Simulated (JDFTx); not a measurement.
Band-structure run, with input and output: InP

InP (F-43m, 2 atoms in the cell), computed with Kohn-Sham DFT of a periodic cell, r2SCAN, SG15-PBE-1.2, no spin polarisation (JDFTx 1.7.0 (patched build)).

The structure derives from an entry of the Crystallography Open Database.

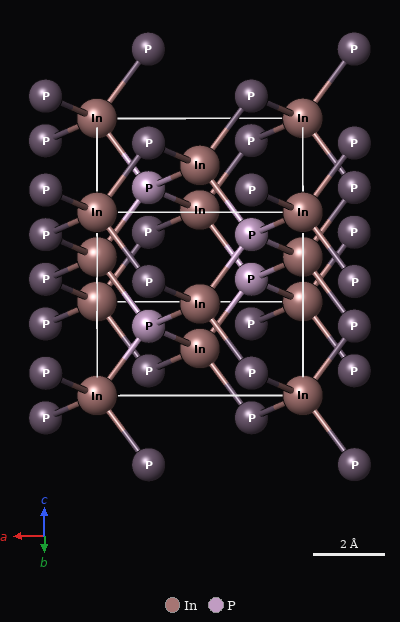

The input geometry (ball-and-stick view of the cell 4 times as large as that of the calculation, set on its symmetry axes, seen at an oblique angle; neighbours outside the cell are drawn fainter). An atom can appear more than once, as a periodic image. Near neighbours in the periodic cell (some may lie outside the picture): In has 4 P at 2.54 Å; P has 4 In at 2.54 Å.

**The input**
```
lattice \
    0.0000000000     2.9305000000     2.9305000000 \
    2.9305000000     0.0000000000     2.9305000000 \
    2.9305000000     2.9305000000     0.0000000000
latt-scale 1.889726124626 1.889726124626 1.889726124626
coords-type Lattice
ion In     0.0000000000     0.0000000000     0.0000000000 1
ion P      0.7500000000     0.7500000000     0.7500000000 1

ion-species pseudo/In.upf
ion-species pseudo/P.upf
elec-cutoff 40 320
elec-ex-corr mgga-x-r2scan mgga-c-r2scan
elec-smearing Fermi 0.0018374661
elec-n-bands 15
electronic-minimize nIterations 30 energyDiffThreshold 1e-06
davidson-band-ratio 1.3
forces-output-coords Cartesian
include path.kpoints
symmetries none
fix-electron-density run.$VAR

dump-name bands.$VAR
dump End Ecomponents EigStats BandEigs Kpoints Forces
```

**File path.kpoints**
```
kpoint +0.0000000000 +0.0000000000 +0.0000000000 0.020000000000
kpoint +0.0714285714 +0.0000000000 +0.0714285714 0.020000000000
kpoint +0.1428571429 +0.0000000000 +0.1428571429 0.020000000000
kpoint +0.2142857143 +0.0000000000 +0.2142857143 0.020000000000
kpoint +0.2857142857 +0.0000000000 +0.2857142857 0.020000000000
kpoint +0.3571428571 +0.0000000000 +0.3571428571 0.020000000000
kpoint +0.4285714286 +0.0000000000 +0.4285714286 0.020000000000
kpoint +0.5000000000 +0.0000000000 +0.5000000000 0.020000000000
kpoint +0.5000000000 +0.0833333333 +0.5833333333 0.020000000000
kpoint +0.5000000000 +0.1666666667 +0.6666666667 0.020000000000
kpoint +0.5000000000 +0.2500000000 +0.7500000000 0.020000000000
kpoint +0.4375000000 +0.3125000000 +0.7500000000 0.020000000000
kpoint +0.3750000000 +0.3750000000 +0.7500000000 0.020000000000
kpoint +0.3281250000 +0.3281250000 +0.6562500000 0.020000000000
kpoint +0.2812500000 +0.2812500000 +0.5625000000 0.020000000000
kpoint +0.2343750000 +0.2343750000 +0.4687500000 0.020000000000
kpoint +0.1875000000 +0.1875000000 +0.3750000000 0.020000000000
kpoint +0.1406250000 +0.1406250000 +0.2812500000 0.020000000000
kpoint +0.0937500000 +0.0937500000 +0.1875000000 0.020000000000
kpoint +0.0468750000 +0.0468750000 +0.0937500000 0.020000000000
kpoint +0.0000000000 +0.0000000000 +0.0000000000 0.020000000000
kpoint +0.0833333333 +0.0833333333 +0.0833333333 0.020000000000
kpoint +0.1666666667 +0.1666666667 +0.1666666667 0.020000000000
kpoint +0.2500000000 +0.2500000000 +0.2500000000 0.020000000000
kpoint +0.3333333333 +0.3333333333 +0.3333333333 0.020000000000
kpoint +0.4166666667 +0.4166666667 +0.4166666667 0.020000000000
kpoint +0.5000000000 +0.5000000000 +0.5000000000 0.020000000000
kpoint +0.5250000000 +0.4500000000 +0.5250000000 0.020000000000
kpoint +0.5500000000 +0.4000000000 +0.5500000000 0.020000000000
kpoint +0.5750000000 +0.3500000000 +0.5750000000 0.020000000000
kpoint +0.6000000000 +0.3000000000 +0.6000000000 0.020000000000
kpoint +0.6250000000 +0.2500000000 +0.6250000000 0.020000000000
kpoint +0.5625000000 +0.2500000000 +0.6875000000 0.020000000000
kpoint +0.5000000000 +0.2500000000 +0.7500000000 0.020000000000
kpoint +0.5000000000 +0.2916666667 +0.7083333333 0.020000000000
kpoint +0.5000000000 +0.3333333333 +0.6666666667 0.020000000000
kpoint +0.5000000000 +0.3750000000 +0.6250000000 0.020000000000
kpoint +0.5000000000 +0.4166666667 +0.5833333333 0.020000000000
kpoint +0.5000000000 +0.4583333333 +0.5416666667 0.020000000000
kpoint +0.5000000000 +0.5000000000 +0.5000000000 0.020000000000
kpoint +0.4791666667 +0.4791666667 +0.5416666667 0.020000000000
kpoint +0.4583333333 +0.4583333333 +0.5833333333 0.020000000000
kpoint +0.4375000000 +0.4375000000 +0.6250000000 0.020000000000
kpoint +0.4166666667 +0.4166666667 +0.6666666667 0.020000000000
kpoint +0.3958333333 +0.3958333333 +0.7083333333 0.020000000000
kpoint +0.3750000000 +0.3750000000 +0.7500000000 0.020000000000
kpoint +0.6250000000 +0.2500000000 +0.6250000000 0.020000000000
kpoint +0.5833333333 +0.1666666667 +0.5833333333 0.020000000000
kpoint +0.5416666667 +0.0833333333 +0.5416666667 0.020000000000
kpoint +0.5000000000 +0.0000000000 +0.5000000000 0.020000000000
```

Hardware: 1 thread of Arm Neoverse V1, 24 GiB of memory available, shared host.

Run as:
```bash
jdftx -c 1 -i bands.in -o bands.out
```

**Log**
```
*************** JDFTx 1.7.0 (patched build) ***************

Input parsed successfully to the following command list (including defaults):
[... the input with its defaults ...]

---------- Initializing the Grid ----------
R =
[            0      5.53784      5.53784  ]
[      5.53784            0      5.53784  ]
[      5.53784      5.53784            0  ]
unit cell volume = 339.666
G =
[  -0.567295   0.567295   0.567295  ]
[   0.567295  -0.567295   0.567295  ]
[   0.567295   0.567295  -0.567295  ]
Minimum fftbox size, Smin = [  64  64  64  ]
Chosen fftbox size, S = [  64  64  64  ]

---------- Initializing tighter grid for wavefunction operations ----------
R =
[            0      5.53784      5.53784  ]
[      5.53784            0      5.53784  ]
[      5.53784      5.53784            0  ]
unit cell volume = 339.666
G =
[  -0.567295   0.567295   0.567295  ]
[   0.567295  -0.567295   0.567295  ]
[   0.567295   0.567295  -0.567295  ]
Minimum fftbox size, Smin = [  48  48  48  ]
Chosen fftbox size, S = [  48  48  48  ]

---------- Exchange Correlation functional ----------
Initialized LibXC exchange functional 'Re-regularized SCAN exchange by Furness et al'
Initialized LibXC correlation functional 'Re-regularized SCAN correlation by Furness et al'

---------- Setting up pseudopotentials ----------
Width of ionic core gaussian charges (only for fluid interactions / plotting) set to 0

Reading pseudopotential file 'pseudo/In.upf':
  'In' pseudopotential, 'PBE' functional
  Generated using ONCVPSP code by D. R. Hamann
  13 valence electrons, 0 orbitals, 6 projectors, 602 radial grid points, with lMax = 2
  Core radius for overlap checks: 2.64 bohrs.

Reading pseudopotential file 'pseudo/P.upf':
  'P' pseudopotential, 'PBE' functional
  Generated using ONCVPSP code by D. R. Hamann
  5 valence electrons, 0 orbitals, 4 projectors, 602 radial grid points, with lMax = 1
  Core radius for overlap checks: 1.79 bohrs.

Initialized 2 species with 2 total atoms.

Folded 50 k-points by 1x1x1 to 50 k-points.

---------- Setting up k-points, bands, fillings ----------
No reducable k-points.
Computing the number of bands and number of electrons
Calculating initial fillings.
nElectrons:  18.000000   nBands: 15   nStates: 50

----- Setting up reduced wavefunction bases (one per k-point) -----
average nbasis = 4103.700 , ideal nbasis = 4104.268

---------- Setting up ewald sum ----------
Optimum gaussian width for ewald sums = 2.515192 bohr.
Real space sum over 1331 unit cells with max indices [  5  5  5  ]
Reciprocal space sum over 2197 terms with max indices [  6  6  6  ]

---------- Allocating electronic variables ----------
Reading n from file 'run.n' ... done
Reading tau from file 'run.tau' ... done
Initializing wave functions:  (No orbitals for LCAO)  bandwidth-limited random numbers

----------- Band structure minimization -------------
Minimization will be done independently for each quantum number.

---- Minimization of quantum number:     0  [ +0.0000000 +0.0000000 +0.0000000 ]  0.040000000 ----
BandDavidson: Iter:   0  Eband: +0.314638912032052
BandDavidson: Iter:   1  Eband: +0.244555119235518  dEband: -7.008379e-02
BandDavidson: Iter:   2  Eband: +0.147981265726022  dEband: -9.657385e-02
BandDavidson: Iter:   3  Eband: +0.103676746810429  dEband: -4.430452e-02
[... 800 lines of inner loops ...]
BandDavidson: Iter:  11  Eband: +0.097471871401292  dEband: -1.445309e-06
BandDavidson: Iter:  12  Eband: +0.097471230064716  dEband: -6.413366e-07
BandDavidson: Converged (dEband<1.000000e-06)
	FillingsUpdate:  mu: +0.288328619  nElectrons: 18.000000
WARNING: these k-points are no uniform mesh, so that mu and the fillings of partly filled bands are only those of these points: take mu from the calculation that made the density or potential.

Dumping 'bands.eigStats' ...
	eMin: -0.256128 at state 49 ( [ +0.500000 +0.000000 +0.500000 ] spin 0 )
	HOMO: +0.273397 at state 0 ( [ +0.000000 +0.000000 +0.000000 ] spin 0 )
	mu  : +0.288329
	LUMO: +0.300978 at state 20 ( [ +0.000000 +0.000000 +0.000000 ] spin 0 )
	eMax: +0.716074 at state 34 ( [ +0.500000 +0.291667 -0.291667 ] spin 0 )
	HOMO-LUMO gap: +0.027581
	Optical gap  : +0.027581 at state 20 ( [ +0.000000 +0.000000 +0.000000 ] spin 0 )
Done!
```

**Summary**

| quantity | value |
| --- | --- |
| outcome | converged |
| space group (tolerance 0.01 Å) | F-43m (216) |
| electrons treated | 18 |
| gap on the band path | 0.75 eV |
| wall time | 3.5 min |
| peak memory | 0.12 GiB |

**Notes**

Points of doubt noted for this run: coarse mesh; metagga forces on grid.
